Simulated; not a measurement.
# Structure of CaPdF₄

CaPdF₄, tetragonal, space group I4/mcm (No. 140); a = 5.534 Å and c = 10.432 Å. This is the relaxed structure, by PBEsol.

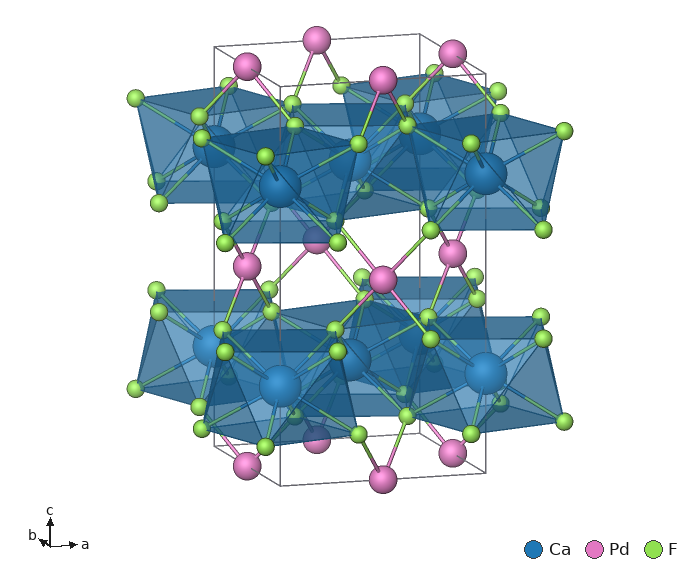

The Ca atoms sit inside the shaded polyhedra. Thin lines mark the conventional cell. Atoms beyond the cell are drawn where they complete the neighbours of those inside.

Each Ca has eight F neighbours, 2.36 Å away, at the corners of a square antiprism. Around each Pd lie four F, in a flat square, 1.98 Å away. The CaF₈ square antiprisms share edges with one another. Each F is bound to two Ca and one Pd. The bonds link all atoms into one three-dimensional net.

The conventional cell holds 4 formula units in 319.5 Å³, which makes a density of 4.63 g/cm³. The structure is taken as given: this run doesn't tell whether it is the form that the compound takes at room conditions.

Measured cost: 1.9 min on 1 thread of Arm Neoverse V2, shared host (cell relaxation, PBEsol, CaPdF4, 12 atoms, k-mesh 7×7×7, cutoff 420 eV).
